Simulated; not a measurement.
# The vacancy V_Li (site 2) in Li5SbO5 (C2/m) at charge 0

How does the lattice of Li5SbO5 (C2/m) respond to V_Li (site 2) at charge 0, and which states lie at the filling edge? The model is a cell of 88 host atoms with 1 Li taken out.

Method: plane-wave PAW DFT, PBEsol; relaxation and single points of a defect supercell.

## (1) Set-up

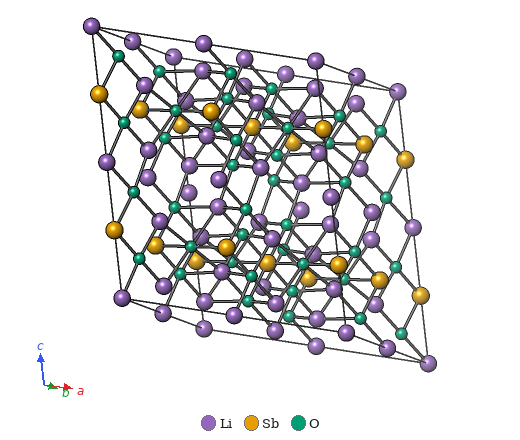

Start, viewed slightly off an axis; lithium purple, antimony orange, oxygen teal. Bonds to atoms that aren't drawn are left out. Some periodic images of atoms are drawn too.

The cell holds 87 atoms: 39 Li, 8 Sb and 40 O. Its edges and angles: a = 10.478 Å, b = 10.478 Å, c = 11.601 Å, α = 107.4°, β = 107.4°, γ = 45.2°. It derives from Li5SbO5 (space group C2/m). Nearest the centre at fractional (0.500, 0.500, 0.750): O83 at 1.95 Å, O22 at 1.95 Å, O20 at 2.12 Å, O86 at 2.12 Å, Li78 at 2.64 Å, Li16 at 2.64 Å, Sb72 at 2.90 Å, Sb82 at 2.90 Å.

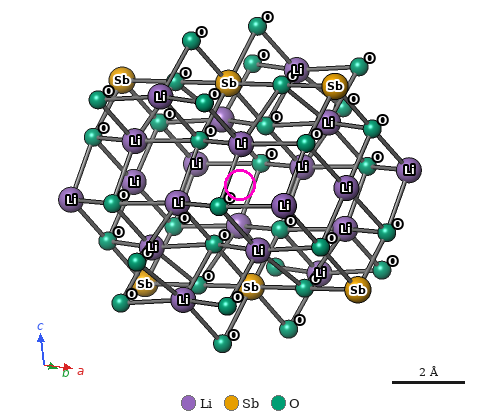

The atoms within 5 Å of the centre. A ring marks the centre wherever it is empty.

Structure file:

```xyz
87
Lattice="9.6725 -4.0286 -0.0043 9.6725 4.0286 -0.0043 -3.7619 0.0000 10.9737" Properties=species:S:1:pos:R:3 pbc="T T T"
Li    1.5529    0.0000    3.6041
Li   -0.9405    0.0000    2.7434
Li    5.0423    0.0000    4.7159
Li    2.7493    0.0000    0.7667
Li    6.2387    0.0000    1.8784
Sb    0.0000    0.0000    0.0000
O    -0.1504    0.0000    4.5302
O     4.8363    0.0000   -0.0021
O     6.8633    0.0000    3.7355
O     0.9282    0.0000    1.7471
O     7.9420    0.0000    0.9524
Li   -0.3281    0.0000    9.0909
Li   -2.8214    0.0000    8.2302
Li    3.1614    0.0000   10.2027
Li    0.8683    0.0000    6.2535
Li    4.3578    0.0000    7.3653
Sb   -1.8809    0.0000    5.4868
O    -2.0313    0.0000   10.0170
O     2.9553    0.0000    5.4847
O     4.9824    0.0000    9.2223
O    -0.9527    0.0000    7.2339
O     6.0611    0.0000    6.4392
Li    6.3891    2.0143    3.6020
Li    3.8958    2.0143    2.7413
Li    9.8786    2.0143    4.7137
Li    7.5855    2.0143    0.7645
Li   11.0750    2.0143    1.8763
Sb    4.8363    2.0143   -0.0021
O     4.6858    2.0143    4.5281
O     9.6725    2.0143   -0.0043
O    11.6996    2.0143    3.7333
O     5.7645    2.0143    1.7450
O    12.7783    2.0143    0.9502
Li    4.5082    2.0143    9.0888
Li    2.0149    2.0143    8.2281
Li    7.9977    2.0143   10.2006
Li    5.7046    2.0143    6.2514
Li    9.1941    2.0143    7.3631
Sb    2.9553    2.0143    5.4847
O     2.8049    2.0143   10.0149
O     7.7916    2.0143    5.4826
O     9.8187    2.0143    9.2202
O     3.8836    2.0143    7.2318
O    10.8974    2.0143    6.4371
Li    6.3891   -2.0143    3.6020
Li    3.8958   -2.0143    2.7413
Li    9.8786   -2.0143    4.7137
Li    7.5855   -2.0143    0.7645
Li   11.0750   -2.0143    1.8763
Sb    4.8363   -2.0143   -0.0021
O     4.6858   -2.0143    4.5281
O     9.6725   -2.0143   -0.0043
O    11.6996   -2.0143    3.7333
O     5.7645   -2.0143    1.7450
O    12.7783   -2.0143    0.9502
Li    4.5082   -2.0143    9.0888
Li    2.0149   -2.0143    8.2281
Li    7.9977   -2.0143   10.2006
Li    5.7046   -2.0143    6.2514
Li    9.1941   -2.0143    7.3631
Sb    2.9553   -2.0143    5.4847
O     2.8049   -2.0143   10.0149
O     7.7916   -2.0143    5.4826
O     9.8187   -2.0143    9.2202
O     3.8836   -2.0143    7.2318
O    10.8974   -2.0143    6.4371
Li   11.2254    0.0000    3.5999
Li    8.7321    0.0000    2.7391
Li   14.7149    0.0000    4.7116
Li   12.4218    0.0000    0.7624
Li   15.9112    0.0000    1.8742
Sb    9.6725    0.0000   -0.0043
O     9.5221    0.0000    4.5259
O    14.5088    0.0000   -0.0064
O    16.5359    0.0000    3.7312
O    10.6008    0.0000    1.7428
O    17.6145    0.0000    0.9481
Li    9.3445    0.0000    9.0867
Li   12.8339    0.0000   10.1984
Li   10.5408    0.0000    6.2492
Li   14.0303    0.0000    7.3610
Sb    7.7916    0.0000    5.4826
O     7.6412    0.0000   10.0127
O    12.6279    0.0000    5.4804
O    14.6549    0.0000    9.2180
O     8.7198    0.0000    7.2296
O    15.7336    0.0000    6.4349
```

Screening for the image-charge correction: ε∞ = (3.28, 3.42, 3.24), ε0 = principal values (10.17, 11.71, 14.19), from a response run on this crystal (DFPT, PBEsol) at that run's own cell.

The cell's shortest repeat is 8.1 Å.

The run is spin-polarised, with the moment locked to 1 μB.

## (2) Relaxation, PBEsol

Each atom starts 0.05 Å or so off its site in a random direction: a symmetric start keeps its symmetry, and would miss off-centre moves and Jahn–Teller distortions. Forces are taken at one point at (¼, ¼, ¼). The electron count is odd, so at least one spin is unpaired; this run locks the moment at 1 μB.

The input, q0_M1.relax/input.yaml:

```yaml
crystal:
  lattice:
    - [4.83626049, -2.01428815, -0.002135]
    - [4.83626049, 2.01428815, -0.002135]
    - [-1.88092547, 0.0, 5.48682516]
  atoms:
    - { symbol: Li, position: [0.28832333, 0.28832333, 0.65709259] }
    - { symbol: Li, position: [0.0, 0.0, 0.5] }
    - { symbol: Li, position: [0.6885477, 0.6885477, 0.86002782] }
    - { symbol: Li, position: [0.3114523, 0.3114523, 0.13997218] }
    - { symbol: Li, position: [0.71167667, 0.71167667, 0.34290741] }
    - { symbol: Sb, position: [0.0, 0.0, 0.0] }
    - { symbol: O, position: [0.14502679, 0.14502679, 0.82576217] }
    - { symbol: O, position: [0.5, 0.5, 0.0] }
    - { symbol: O, position: [0.84208943, 0.84208943, 0.68146151] }
    - { symbol: O, position: [0.15791057, 0.15791057, 0.31853849] }
    - { symbol: O, position: [0.85497321, 0.85497321, 0.17423783] }
  supercell: [2, 2, 2]
  defects: [{ vacancy: 78 }]
basis:
  ecutwfc: 420
  xc_grid: 2
hamiltonian:
  xc: pbesol
kpoints:
  mp_grid: { grid: [1, 1, 1], shift: [0.25, 0.25, 0.25] }
magnetization:
  spin_polarized: true
  initial_magnetization: 1
  spin_locking: { lock_magnetization: hard }
scf:
  occupations: { method: fixed }
  max_iter: 60
output:
  forces: true
  charged_corrections:
    epsilon: [3.28, 3.42, 3.24]
    static_epsilon: [[14.06, 0.0, 0.71], [0.0, 11.71, 0.0], [0.71, 0.0, 10.3]]
relax:
  f_tol: 0.02
  max_steps: 80
  random_displacement: { amplitude: 0.05, seed: 5322 }
checkpoint:
  write: "../q0_M1.relax.run"
  compress: false
  write_wavefunctions: true
  write_every: 100000
```

Run with:

```bash
dft run input.yaml --threads 4 --pin off --max-ram 7536MiB --backend cpu --events-out ev --progress --plain --runs-dir out
```

Numbers of over 12 decimals in the logs are rounded to 6 here.

What it wrote:

```text
[... repeated set-up lines and file paths are left out, and long positions are rounded to six places ...]
Engine: dft, aarch64-unknown-linux-gnu
Pseudopotentials: kind: paw
Pseudopotential: Li, paw, valence charge 3, recommended cutoff 420 eV (normal), Li.paw
Pseudopotential: Sb, paw, valence charge 15, recommended cutoff 420 eV (normal), Sb.paw
Pseudopotential: O, paw, valence charge 6, recommended cutoff 420 eV (normal), O.paw
Functional definition: PBEsol
  exchange = pbesol_x
  correlation = pbesol_c
Crystal: 87 atoms, lattice volume = 855.080 Å³
Basis set: ecut = 420 eV, 16739 PW (Γ), exchange–correlation on 144×144×160 points (8 copies of the dense FFT grid, shifted against one another)
Bands: 326, of which v1, the nominal top of the filled ones, is band 239 counted from 1 (238 counted from 0)
Symmetry: 1 space group operations
k-points: 1
Non-local potential: Li, projectors of the file, l = 0: 3, l = 1: 2, l = 2: 1
Non-local potential: Sb, projectors of the file, l = 0: 2, l = 1: 2, l = 2: 2, l = 3: 2
Non-local potential: O, projectors of the file, l = 0: 2, l = 1: 2, l = 2: 1
PAW form: soft (Blöchl's): semilocal exchange-correlation on the pseudo side does not see the compensation charge
PAW frozen core: Sb, regenerated for the run's functional, and the local potential with it (the file was generated under x = pbe(κ = 0.804, μ = 0.219515), c = pbe(β = 0.066725))
PAW frozen core: O, regenerated for the run's functional, and the local potential with it (the file was generated under x = pbe(κ = 0.804, μ = 0.219515), c = pbe(β = 0.066725))
PAW one-centre angular grid: Li, 110 points (default); XC on 64 Gauss nodes
PAW one-centre angular grid: Sb, 590 points (default); XC on 64 Gauss nodes
PAW one-centre angular grid: O, 110 points (default); XC on 64 Gauss nodes
Initial density: superposition of atomic densities (chi_scale 0.1, normalization cell, long waves kept (reshape's long-wave potential 0.23 eV rms))
Starting moments: Σ|m| = 1 μB on 87 of 87 sites
Initial wavefunctions: pseudopotential atomic-orbital guess
Functional: x = pbesol(κ = 0.804, μ = 0.123457), c = pbesol(β = 0.046)
SCF iter   1: F=—  HF=-81693.816565 eV  |F-HF|=—  |Δ(HF+E_count)|=         —  Δρ=4.07e-2 (↑3.78e-2 ↓4.07e-2)  dr2=6.00e1  dr2_m=3.25e-1  M=1.000 μB ∫|m|=1.040 μB  β_m=0.30  ethr=3.10e-3  ⟨swp⟩=4.0  Hψ=2092  notcnv=0  defer=170
preconditioner: auto → Resta (q_TF=auto, 2.475 Å⁻¹)  ε∞=3.1  [insulator: Δε(μ)=0.085 eV  Ē_g=15.586 eV  n_scr=210 (ndim 8)  ℏωp=22.7 eV  f_vac=0.000  ε∞_Penn≈3.1]
spin=Collinear: Resta preconditioning applied to the charge; magnetization (m = ρ↑ − ρ↓) channel mixes plain (no charge-response kernel on spin).
SCF iter   2: F=—  HF=-81683.143918 eV  |F-HF|=—  |Δ(HF+E_count)|=    1.07e1  Δρ=2.92e-2 (↑2.49e-2 ↓2.92e-2)  dr2=2.42e1  dr2_m=4.00e-1  M=1.000 μB ∫|m|=1.072 μB  β_m=0.46  ethr=3.10e-3  ⟨swp⟩=2.0  Hψ=858  notcnv=0  defer=167
SCF iter   3: F=—  HF=-81678.928113 eV  |F-HF|=—  |Δ(HF+E_count)|=    4.22e0  Δρ=2.45e-2 (↑1.47e-2 ↓2.45e-2)  dr2=1.41e1  dr2_m=4.16e-1  M=1.000 μB ∫|m|=1.128 μB  β_m=0.43  ethr=3.10e-3  ⟨swp⟩=3.0  Hψ=963  notcnv=0  defer=164
SCF iter   4: F=—  HF=-81676.711406 eV  |F-HF|=—  |Δ(HF+E_count)|=    2.22e0  Δρ=1.53e-2 (↑4.99e-3 ↓1.53e-2)  dr2=3.55e0  dr2_m=3.94e-1  M=1.000 μB ∫|m|=1.136 μB  β_m=0.52  ethr=2.95e-3  ⟨swp⟩=2.0  Hψ=793  notcnv=0  defer=168
SCF iter   5: F=—  HF=-81676.840695 eV  |F-HF|=—  |Δ(HF+E_count)|=   1.29e-1  Δρ=1.45e-2 (↑6.10e-3 ↓1.45e-2)  dr2=3.96e0  dr2_m=2.20e-1  M=1.000 μB ∫|m|=1.134 μB  β_m=0.42  ethr=7.45e-4  ⟨swp⟩=2.0  Hψ=944  notcnv=0  defer=169
SCF iter   6: F=—  HF=-81676.422196 eV  |F-HF|=—  |Δ(HF+E_count)|=   4.18e-1  Δρ=4.86e-3 (↑2.27e-3 ↓4.86e-3)  dr2=5.06e-1  dr2_m=2.93e-2  M=1.000 μB ∫|m|=1.112 μB  β_m=0.58  ethr=7.45e-4  ⟨swp⟩=2.0  Hψ=591  notcnv=0  defer=170
SCF iter   7: F=—  HF=-81676.454337 eV  |F-HF|=—  |Δ(HF+E_count)|=   3.21e-2  Δρ=3.75e-3 (↑2.03e-3 ↓3.75e-3)  dr2=2.88e-1  dr2_m=1.43e-2  M=1.000 μB ∫|m|=1.116 μB  β_m=0.50  ethr=1.06e-4  ⟨swp⟩=2.5  Hψ=767  notcnv=0  defer=171
SCF iter   8: F=—  HF=-81676.437441 eV  |F-HF|=—  |Δ(HF+E_count)|=   1.69e-2  Δρ=1.21e-3 (↑6.49e-4 ↓1.21e-3)  dr2=3.36e-2  dr2_m=1.96e-3  M=1.000 μB ∫|m|=1.120 μB  β_m=0.52  ethr=6.04e-5  ⟨swp⟩=2.0  Hψ=717  notcnv=0  defer=171
SCF iter   9: F=—  HF=-81676.447298 eV  |F-HF|=—  |Δ(HF+E_count)|=   9.86e-3  Δρ=1.34e-3 (↑3.81e-4 ↓1.34e-3)  dr2=3.06e-2  dr2_m=2.54e-3  M=1.000 μB ∫|m|=1.123 μB  β_m=0.43  ethr=7.04e-6  ⟨swp⟩=2.0  Hψ=768  notcnv=0  defer=171
SCF iter  10: F=—  HF=-81676.447914 eV  |F-HF|=—  |Δ(HF+E_count)|=   6.16e-4  Δρ=5.90e-4 (↑2.44e-4 ↓5.90e-4)  dr2=4.99e-3  dr2_m=5.27e-4  M=1.000 μB ∫|m|=1.124 μB  β_m=0.53  ethr=6.41e-6  ⟨swp⟩=2.0  Hψ=723  notcnv=0  defer=171
SCF iter  11: F=—  HF=-81676.449452 eV  |F-HF|=—  |Δ(HF+E_count)|=   1.54e-3  Δρ=2.36e-4 (↑1.36e-4 ↓2.36e-4)  dr2=1.24e-3  dr2_m=6.82e-5  M=1.000 μB ∫|m|=1.124 μB  β_m=0.55  ethr=1.05e-6  ⟨swp⟩=2.0  Hψ=768  notcnv=0  defer=171
SCF iter  12: F=—  HF=-81676.450331 eV  |F-HF|=—  |Δ(HF+E_count)|=   8.80e-4  Δρ=1.09e-4 (↑7.93e-5 ↓1.09e-4)  dr2=2.65e-4  dr2_m=1.27e-5  M=1.000 μB ∫|m|=1.124 μB  β_m=0.51  ethr=2.60e-7  ⟨swp⟩=2.0  Hψ=787  notcnv=0  defer=171
[...]
SCF iter  17: F=-81676.450528 eV  HF=-81676.450528 eV  |F-HF|=1.05e-7  |Δ(HF+E_count)|=   1.91e-7  Δρ=4.75e-6 (↑2.27e-6 ↓4.75e-6)  dr2=4.22e-7  dr2_m=3.28e-8  M=1.000 μB ∫|m|=1.123 μB  ethr=9.33e-10  ⟨swp⟩=2.0  Hψ=1137  notcnv=0
SCF 1 converged in 17 iterations: F = -81676.450528 eV  dr2 = 4.22e-7
  greatest PAW one-centre occupation: 1.000 electrons in one spin orbital (limit 2), on the Li atom at site 68 (counted from 0), in its partial waves of l = 0
relax step   1: F+E_penalty+E_count = -81676.45052768 eV  Δ(F+E_penalty+E_count) = +0.000e0 eV  max|allowed force component| = 2.340e0 eV/Å  Δτ_max = 0.0000 Å  (17 SCF iters, dr2 threshold 1.00e-5 eV, accepted)
[...]
relax step   2: F+E_penalty+E_count = -81677.39119572 eV  Δ(F+E_penalty+E_count) = -9.407e-1 eV  max|allowed force component| = 6.456e-1 eV/Å  Δτ_max = 0.1112 Å  (10 SCF iters, dr2 threshold 1.00e-4 eV, accepted)
relax step   3: F+E_penalty+E_count = -81677.67359746 eV  Δ(F+E_penalty+E_count) = -2.824e-1 eV  max|allowed force component| = 1.696e-1 eV/Å  Δτ_max = 0.2000 Å  (13 SCF iters, dr2 threshold 2.61e-5 eV, accepted)
relax step   4: F+E_penalty+E_count = -81677.71773749 eV  Δ(F+E_penalty+E_count) = -4.414e-2 eV  max|allowed force component| = 1.174e-1 eV/Å  Δτ_max = 0.1827 Å  (11 SCF iters, dr2 threshold 1.99e-6 eV, accepted)
relax step   5: F+E_penalty+E_count = -81677.76628614 eV  Δ(F+E_penalty+E_count) = -4.855e-2 eV  max|allowed force component| = 3.979e-2 eV/Å  Δτ_max = 0.1060 Å  (11 SCF iters, dr2 threshold 9.51e-7 eV, accepted)
[...]
relax step   6: F+E_penalty+E_count = -81677.76864143 eV  Δ(F+E_penalty+E_count) = -2.355e-3 eV  max|allowed force component| = 1.210e-2 eV/Å  Δτ_max = 0.0278 Å  (11 SCF iters, accepted)
NSCF: frozen V_eff on 1 k-points
the band table was solved once a step of the walk had ended and its energy, with any forces and stress, was formed, with the checks that follow a solve (2994 applications of the Hamiltonian). They found nothing against the state; [...]
SCF converged after 11 iterations
Stability checked in part: among states of this total moment the steps that led to this state did not find it unstable. No probe was made; neither looks for a lower state of another moment (fixed_total_moment; see scf.lower_state_search)
Magnetization: 1.0000 μB (239.0000 up, 238.0000 down)
Absolute magnetization: 1.1338 μB (∫|ρ↑−ρ↓|, with the PAW one-centre terms)
Spin contamination: 0.0012 ħ² per cell (⟨S²⟩ above its minimum at these occupations)
Per-site moments (μB) at R_I (Å): [(-1.9589161765222994e-6, 0.803022), (6.548785847362154e-5, 0.805565), (0.000911642, 0.804815), [... 84 left out ...]
Free energy (F): -81677.768641 eV
Harris-Foulkes:  -81677.768641 eV  (|F-HF|=1.09e-8)
Internal energy: -81677.768641 eV  (E = F + TS)
E sigma→0 (E₀):  -81677.768641 eV
Fermi energy:    4.781466 (↑ 4.757989, ↓ 4.781466) eV
--- Per-component energies (eV) ---
  E_band       = -5062.480783
  E_kinetic    = 9603.478716
  E_local      = -36380.774078  (includes V_loc(G=0)·N_el)
  E_nonlocal   = 3635.595215
  E_hartree    = 14576.852220
  E_xc         = -4466.612453
  E_vxc        = -5104.191045  (∫ρ·V_xc dr)
  E_paw        = -42937.346528  (= ΣΔE_a)
  E_vpaw       = -5970.394368  (= ΣTr[D̂ρ^β])
  E_aug_tail   = 0.098399  (compensation charges beyond the density's cutoff)
  E_ewald      = -25713.126505
  E_core_change = 4.066372  (= ΣΔE_core)
  E_smearing   = -0.000000  (= −TS)
  E_closure    = 0.000000  (closes the sum)
  Σ components = -81677.768641   (vs F -81677.768641, Δ=0.00e0)
--- Forces (eV/Å), atoms counted from 1 ---
  atom   1  Li     0.00155967     0.00155039    -0.00052924
  atom   2  Li    -0.00112585     0.00049916     0.00015510
  [... 13 atoms left out ...]
  atom  16  Li    -0.00238755    -0.00161778     0.00182918
  [... 3 atoms left out ...]
  atom  20  O      0.00158154    -0.00020846    -0.00000994
  [... 1 atom left out ...]
  atom  22  O      0.00067861    -0.00208624    -0.00423751
  [... 13 atoms left out ...]
  atom  36  Li     0.00167896     0.00032268    -0.00107914
  [... 21 atoms left out ...]
  atom  58  Li    -0.00072430     0.00007548    -0.00192065
  [... 13 atoms left out ...]
  atom  72  Sb    -0.00638657     0.00177766    -0.00591651
  [... 5 atoms left out ...]
  atom  78  Li     0.00275645    -0.00057786     0.00055796
  [... 3 atoms left out ...]
  atom  82  Sb     0.00374185     0.00229638     0.00748415
  atom  83  O      0.00069561    -0.00240938     0.00447360
  [... 2 atoms left out ...]
  atom  86  O     -0.00230981    -0.00000636    -0.00062971
  [... 1 atom left out ...]
  max |Σ_I F_I| component: 4.49e-5 eV/Å
--- Band table (eV) ---
  k-point 0 ↑: bands = ["-37.5759", "-37.5737", "-37.5569", "-37.5081", [... 318 left out ...] "17.0802", "17.1021", "17.2630", "17.3719"]
  k-point 0 ↓: bands = ["-37.5761", "-37.5740", "-37.5604", "-37.5082", [... 318 left out ...] "17.0868", "17.1076", "17.2684", "17.3785"]
--- Relaxed structure (6 steps of the walk, 6 accepted, 0 SCFs on fresh bases) ---
  F+E_penalty+E_count = -81677.76864143 eV   max|allowed force component| = 1.210e-2 eV/Å
  atoms:
    - { symbol: Li, position: [0.147377, 0.145921, 0.329856] }
    - { symbol: Li, position: [0.004242, -0.004051, 0.249504] }
    [... 13 atoms left out ...]
    - { symbol: Li, position: [0.367797, 0.366133, 0.679118] }
    [... 3 atoms left out ...]
    - { symbol: O, position: [0.421468, 0.408304, 0.848968] }
    [... 1 atom left out ...]
    - { symbol: O, position: [0.427301, 0.422446, 0.575851] }
    [... 13 atoms left out ...]
    - { symbol: Li, position: [0.345208, 0.837817, 0.927116] }
    [... 21 atoms left out ...]
    - { symbol: Li, position: [0.840448, 0.345582, 0.928873] }
    [... 13 atoms left out ...]
    - { symbol: Sb, position: [0.499304, 0.498440, -0.001773] }
    [... 5 atoms left out ...]
    - { symbol: Li, position: [0.633981, 0.632270, 0.819861] }
    [... 3 atoms left out ...]
    - { symbol: Sb, position: [0.501708, 0.500835, 0.500815] }
    - { symbol: O, position: [0.577544, 0.572977, 0.923186] }
    [... 2 atoms left out ...]
    - { symbol: O, position: [0.592091, 0.578405, 0.650066] }
    [... 1 atom left out ...]
```

Wall time 4.3 min (4 threads of Arm Neoverse V1, shared host); peak memory 3.3 GiB.

Step by step:

| step | energy less that of the first step (eV) | largest force component (eV/Å) |
| --- | --- | --- |
| 1 | 0.0000 | 2.3397 |
| 2 | -0.9407 | 0.6456 |
| 3 | -1.2231 | 0.1696 |
| 4 | -1.2672 | 0.1174 |
| 5 | -1.3158 | 0.0398 |
| 6 | -1.3181 | 0.0121 |

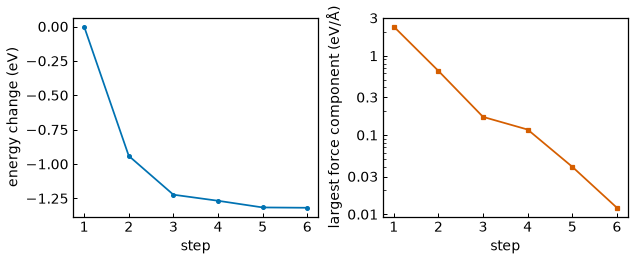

Energy and largest force along the relaxation.

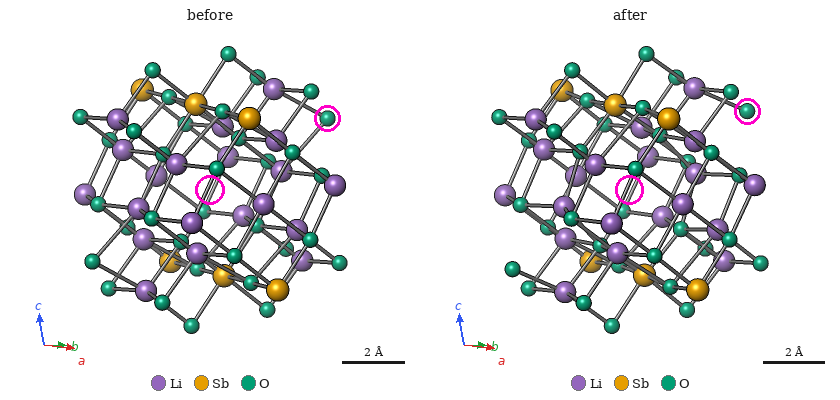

Before and after: the atoms that start within 5 Å of the centre. O74, which moves most, is ringed if it is among them. A ring with no atom in it marks the empty centre.

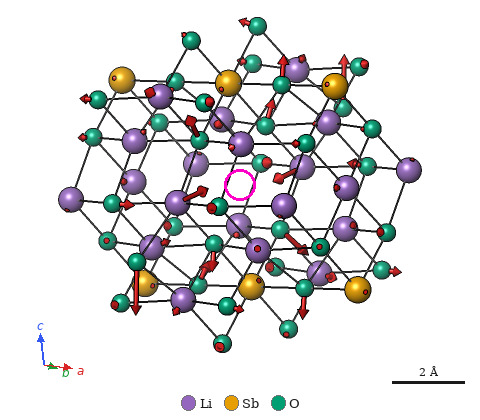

Displacements in the relaxation from the typed sites near the centre, exaggerated, the mean shift taken out; the longest in the cell stands for 0.26 Å. A ring marks the centre wherever it is empty.

The atoms that moved most (Å, from the sites as typed, ahead of the random displacement, the mean shift of all atoms taken out):

| atom | dx | dy | dz | length |
| --- | --- | --- | --- | --- |
| O74 | -0.033 | 0.000 | 0.254 | 0.256 |
| O19 | 0.034 | 0.000 | -0.253 | 0.255 |
| Li78 | -0.184 | -0.004 | -0.090 | 0.205 |
| Li16 | 0.183 | -0.004 | 0.089 | 0.204 |
| O8 | 0.004 | -0.002 | -0.201 | 0.202 |
| O84 | -0.005 | -0.002 | 0.200 | 0.200 |
| O86 | 0.153 | -0.052 | -0.096 | 0.188 |
| O20 | -0.153 | -0.050 | 0.096 | 0.187 |

The largest force component ends at 0.0121 eV/Å, within the tolerance of 0.02 eV/Å. The energy fell by 1.32 eV, counted from the randomly displaced start.

Neighbours of the ideal centre at the end:

| atom | distance (Å) |
| --- | --- |
| O83 | 2.063 |
| O22 | 2.071 |
| O20 | 2.293 |
| O86 | 2.304 |
| Li16 | 2.434 |
| Li78 | 2.436 |
| Sb72 | 2.887 |
| Sb82 | 2.899 |

(Continued in part 2 of 2.)

[Logs are printed without paths, hosts, clocks, repeated set-up lines and the standing remarks that a program may print on its own settings, such as how far it seeks lower states.]

[Hosts, paths, dates, database ids (printed as entryN), source tags and the programs' standing remarks are cut or masked in the printed files.]

[A defect's name tells the site on which it was built; relaxed atoms can leave that site.]

[For some hosts the program warned that the k-mesh of the response run may be too coarse for force constants and the static dielectric constant; such warnings are not shown here.]
